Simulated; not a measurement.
# RbSr3 (Pm-3m): relaxation of cell and ions, by script

What cell does RbSr3 (Pm-3m) relax to? Wanted for RbSr3 (Pm-3m): a relaxation of cell and ions.

Computed with the Python package of the program. Level of theory: DFT r2SCAN, plane waves, PAW.

**1. The system**

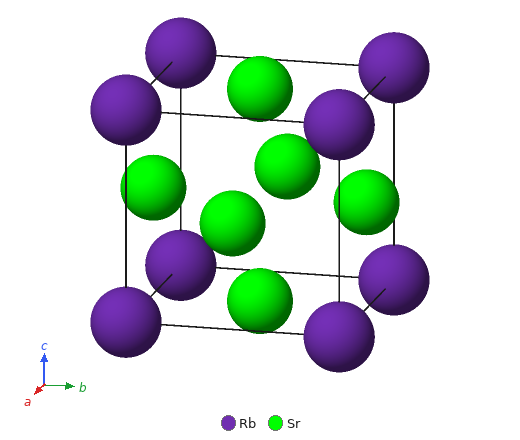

The structure that the script starts from, seen slightly off an axis (rubidium purple, strontium green). Atoms on cell faces are repeated.

No structure file is read: the coordinates are typed or built in the script.

**2. The code**

rbsr3.py

```python
from dataclasses import dataclass
import json

import dft
from ase import Atoms
from ase.data import atomic_numbers
from ase.io import write
from ase.neighborlist import neighbor_list
import numpy as np
import spglib


@dataclass(frozen=True)
class RunConfig:
    filling: str = "cold"
    smearing_width: float = 0.1
    functional: str = "r2scan"
    k_spacing: float = 0.29
    fmax: float = 0.01


cfg = RunConfig()

def edges_and_angles(cell):
    cell = np.asarray(cell)
    a, b, c = np.linalg.norm(cell, axis=1)
    cosines = cell[1] @ cell[2] / (b * c), cell[0] @ cell[2] / (a * c), cell[0] @ cell[1] / (a * b)
    return (a, b, c, *np.degrees(np.arccos(cosines)))


def main() -> None:
    cell = (
        dft.Lattice.from_parameters(6.247385, 6.247385, 6.247385, alpha=90.0, beta=90.0, gamma=90.0)
        .atom("Rb", (0.0, 0.0, 0.0))
        .atom("Sr", (0.0, 0.5, 0.5))
        .atom("Sr", (0.5, 0.0, 0.5))
        .atom("Sr", (0.5, 0.5, 0.0))
    )

    job = (
        cell.calculation()
        .basis(20 * dft.Ha)
        .occupations(cfg.filling, width=cfg.smearing_width)
        .functional(cfg.functional)
        .kpoints(spacing=cfg.k_spacing)
        .relax(force_tolerance=cfg.fmax, fix_cell=["shape"])
        .band_table()
    )
    outcome = job.run(events_out="stream.ndjson")
    with open("stream.ndjson") as stream:
        events = [json.loads(line) for line in stream]
    steps = [e["data"] for e in events if e["event"] == "relax_step"]
    data = outcome.report
    print("step   energy (eV)     max comp. (eV/A)   P (GPa)  SCF")
    for s in steps:
        print(f"{s['step']:4d} {s['lagrangian_ev']:15.5f} {s['allowed_force_max_ev_ang']:12.4f} {s['pressure_gpa']:10.3f} {s['n_scf']:5d}")

    first, last = steps[0], steps[-1]
    symbols = [site.symbol for site in outcome.lattice.sites]
    print(f"energy gained {first['lagrangian_ev'] - last['lagrangian_ev']:.4f} eV in {len(steps) - 1} steps")
    for label, vectors in (("before", first["cell_ang"]), ("after", outcome.lattice.cell_ang)):
        print(label, "a b c (A) {:.4f} {:.4f} {:.4f}  angles {:.2f} {:.2f} {:.2f}".format(*edges_and_angles(vectors)), f" V = {abs(np.linalg.det(vectors)):.3f} A^3")
    print("final stress xx yy zz (GPa, compression positive):", np.round(np.diag(data["stress_gpa"]), 3) + 0.0)

    print("atom   start x y z (A)              end x y z (A)")
    for symbol, a, b in zip(symbols, first["positions_ang"], last["positions_ang"]):
        print(f"{symbol:3s}", " ".join(f"{v:8.4f}" for v in a), "  ", " ".join(f"{v:8.4f}" for v in b))

    fractions = [site.position_frac for site in outcome.lattice.sites]
    numbers = [atomic_numbers[s] for s in symbols]
    for tolerance in (1e-3, 1e-2, 1e-1):
        print(f"space group at {tolerance} A:", spglib.get_spacegroup((outcome.lattice.cell_ang, fractions, numbers), symprec=tolerance))

    final = Atoms(symbols, positions=last["positions_ang"], cell=outcome.lattice.cell_ang, pbc=True)
    i, j, d = neighbor_list("ijd", final, 4.5)
    print("neighbours within 1.1 times the shortest distance of each atom (A)")
    for atom in range(len(final)):
        near = [m for m in np.argsort(d) if i[m] == atom]
        shell = [m for m in near if d[m] < 1.1 * d[near[0]]]
        print(f"{symbols[atom]}{atom} ({len(shell)}):", ", ".join(f"{symbols[j[m]]} {d[m]:.3f}" for m in shell))

    relaxed = Atoms(symbols, positions=[site.position_ang for site in outcome.lattice.sites], cell=outcome.lattice.cell_ang, pbc=True)
    write("relaxed.vasp", relaxed, format="vasp")

    energy = data["free_energy_ev"]
    print("RbSr3: {:.6f} eV = {:.6f} Ry = {:.6f} Ha".format(energy, energy / 13.605693, energy / 27.211386))
    print("Fermi level {:.4f} eV, {} k-points, {} symmetry operations".format(data["fermi_energy_ev"], data["n_kpoints"], data["n_symmetry_ops"]))

    edges = data.get("band_edges_ev")
    if edges:
        print(f"band edges on the mesh: {edges[0]:.3f} and {edges[1]:.3f} eV, gap {edges[1] - edges[0]:.3f} eV")
    else:
        print("no band edges reported (a metal, or a gap too narrow for this smearing); Fermi level", round(data["fermi_energy_ev"], 3), "eV")

    spg_cell = (outcome.lattice.cell_ang, [s.position_frac for s in outcome.lattice.sites], [atomic_numbers[s.symbol] for s in outcome.lattice.sites])
    for tolerance in (1e-5, 1e-3, 1e-1):
        print(f"symprec {tolerance:g} A: {spglib.get_spacegroup(spg_cell, symprec=tolerance)}")
    print("operations used by the run:", data["n_symmetry_ops"])


if __name__ == "__main__":
    main()
```

**3. The calls as engine input**

The engine receives this input:

```yaml
crystal:
  lattice:
    a: 6.247385
    b: 6.247385
    c: 6.247385
    alpha: 90.0
    beta: 90.0
    gamma: 90.0
  atoms:
    - { symbol: Rb, position: [0.0, 0.0, 0.0] }
    - { symbol: Sr, position: [0.0, 0.5, 0.5] }
    - { symbol: Sr, position: [0.5, 0.0, 0.5] }
    - { symbol: Sr, position: [0.5, 0.5, 0.0] }
basis:
  ecutwfc: 544.22772491976
kpoints:
  mp_grid:
    kspacing: 0.29
hamiltonian:
  xc: r2scan
scf:
  occupations:
    method: cold
    width: 0.1
relax:
  f_tol: 0.01
  cell:
    fix: [shape]
output:
  eigenvalues: true
```

**4. Launch**

Started as:

```sh
python rbsr3.py
```

Log:

```text
step   energy (eV)     max comp. (eV/A)   P (GPa)  SCF
   1    -13942.73468       0.0000      0.286     8
   2    -13942.73810       0.0000      0.202     5
   3    -13942.74148       0.0000      0.007     7
   4    -13942.74199       0.0000      0.008     6
energy gained 0.0073 eV in 3 steps
before a b c (A) 6.2474 6.2474 6.2474  angles 90.00 90.00 90.00  V = 243.834 A^3
after a b c (A) 6.3165 6.3165 6.3165  angles 90.00 90.00 90.00  V = 252.022 A^3
final stress xx yy zz (GPa, compression positive): [0.008 0.008 0.008]
atom   start x y z (A)              end x y z (A)
Rb    0.0000   0.0000   0.0000      0.0000  -0.0000   0.0000
Sr    0.0000   3.1237   3.1237      0.0000   3.1583   3.1583
Sr    3.1237   0.0000   3.1237      3.1583   0.0000   3.1583
Sr    3.1237   3.1237   0.0000      3.1583   3.1583  -0.0000
space group at 0.001 A: Pm-3m (221)
space group at 0.01 A: Pm-3m (221)
space group at 0.1 A: Pm-3m (221)
neighbours within 1.1 times the shortest distance of each atom (A)
Rb0 (12): Sr 4.466, Sr 4.466, Sr 4.466, Sr 4.466, Sr 4.466, Sr 4.466, Sr 4.466, Sr 4.466, Sr 4.466, Sr 4.466, Sr 4.466, Sr 4.466
Sr1 (12): Sr 4.466, Rb 4.466, Sr 4.466, Rb 4.466, Sr 4.466, Sr 4.466, Sr 4.466, Sr 4.466, Sr 4.466, Sr 4.466, Rb 4.466, Rb 4.466
Sr2 (12): Sr 4.466, Rb 4.466, Sr 4.466, Sr 4.466, Rb 4.466, Rb 4.466, Sr 4.466, Sr 4.466, Sr 4.466, Sr 4.466, Sr 4.466, Rb 4.466
Sr3 (12): Sr 4.466, Rb 4.466, Sr 4.466, Sr 4.466, Sr 4.466, Rb 4.466, Rb 4.466, Sr 4.466, Sr 4.466, Rb 4.466, Sr 4.466, Sr 4.466
RbSr3: -13942.741995 eV = -1024.772644 Ry = -512.386322 Ha
Fermi level 4.0812 eV, 10 k-points, 48 symmetry operations
no band edges reported (a metal, or a gap too narrow for this smearing); Fermi level 4.081 eV
symprec 1e-05 A: Pm-3m (221)
symprec 0.001 A: Pm-3m (221)
symprec 0.1 A: Pm-3m (221)
operations used by the run: 48
```

It took 45 s on 1 thread of Arm Neoverse V1, shared host; peak memory 1.1 GiB.

It wrote relaxed.vasp:

```text
Rb Sr
 1.0000000000000000
     6.3165410092910559   -0.0000000000000000    0.0000000000000000
     0.0000000000000004    6.3165410092910559   -0.0000000000000000
     0.0000000000000004    0.0000000000000004    6.3165410092910559
 Rb  Sr
   1   3
Cartesian
  0.0000000000000000 -0.0000000000000000  0.0000000000000000
  0.0000000000000004  3.1582705046455279  3.1582705046455279
  3.1582705046455279  0.0000000000000002  3.1582705046455279
  3.1582705046455279  3.1582705046455279 -0.0000000000000000
```

Lines on the test bed's own set-up are left out of the output.

**5. The run's own record**

The report of the run holds:

| item | value |
| --- | --- |
| SCF cycles in all | 26 |
| k-points solved | 10 |
| plane waves | 7153 |
| bands | 24 |
| valence electrons | 39 |
| free energy (eV) | -13942.74199 |
| Fermi level (eV) | 4.081 |
| pressure (GPa; positive when compressed) | 0.01 |

**6. The relaxation, step by step**

Relaxation path:

| step | E - E(step 1) (eV/cell) | largest force component (eV/Å) | pressure (GPa) | volume (Å³) |
| --- | --- | --- | --- | --- |
| 1 | 0.0000 | 0.0000 | 0.29 | 243.83 |
| 2 | -0.0034 | 0.0000 | 0.20 | 246.18 |
| 3 | -0.0068 | 0.0000 | 0.01 | 252.02 |
| 4 | -0.0073 | 0.0000 | 0.01 | 252.02 |

Step 1 is the start. Step 4 repeats the geometry before it on a plane-wave basis chosen anew for that cell, so its energy need not be comparable with the rows above.

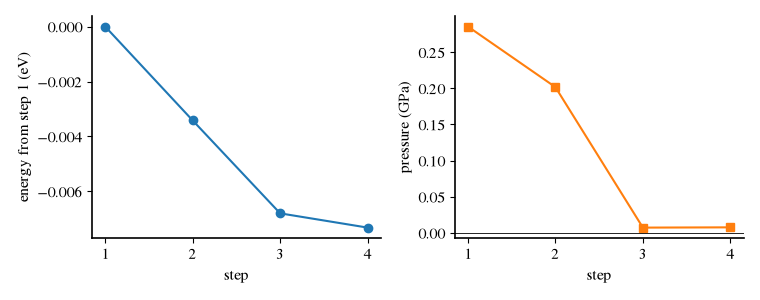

Energy and pressure along the relaxation.

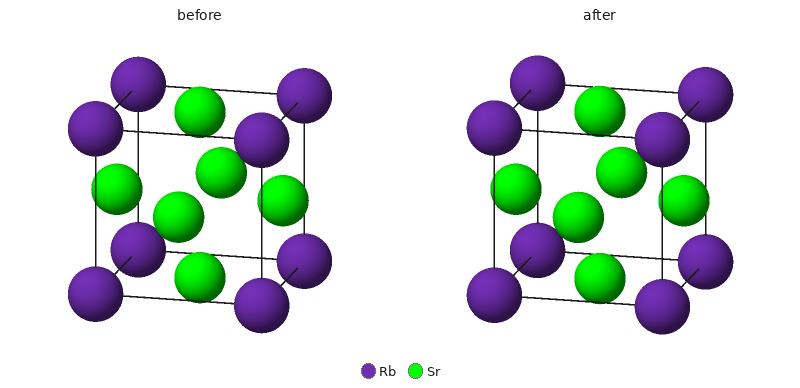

The structure before (left) and after (right) the relaxation, drawn at the same scale. The change is too small to see at this scale.

|  | before | after | change |
| --- | --- | --- | --- |
| a (Å) | 6.247 | 6.317 | +1.1 % |
| b (Å) | 6.247 | 6.317 | +1.1 % |
| c (Å) | 6.247 | 6.317 | +1.1 % |
| volume (Å³/atom) | 60.96 | 63.01 | +3.4 % |
| shortest distance (Å) | 4.418 | 4.466 | +1.1 % |
| space group (0.01 Å) | Pm-3m | Pm-3m | same |

The run keeps the 48 symmetry operations of the start, so it could not have lowered the symmetry.

**7. Summary of results**

| quantity | value |
| --- | --- |
| free energy | -13942.7420 eV (-3485.6855 eV/atom) |
| moves of the relaxation | 2 |
| energy gained (ahead of the last change of basis) | 1.7 meV/atom |
| last largest force component | 0.0000 eV/Å |
| relaxed conventional cell | a = 6.317 Å, b = 6.317 Å, c = 6.317 Å, α = 90.00°, β = 90.00°, γ = 90.00° |
| space group at the end | Pm-3m |

What this shows: The volume grew by 3.4 % over 2 moves, and the space group stayed Pm-3m. Forces vanish by symmetry, so the ions can't move, and the end may be a saddle. For a metal this k-point mesh is coarse: on a finer one energies can move by several to tens of meV an atom and pressures by half a GPa or more, differences at one mesh by less. The zero of the levels is a convention of the potentials, so an absolute Fermi energy is no work function. Energies along a relaxation are free energies. Rows at an unchanged volume are solved on a plane-wave basis chosen afresh for that cell, so the energy jumps there and such rows are no steps of the walk. The structure comes from a database of computed cells and needn't be a stable or known phase.
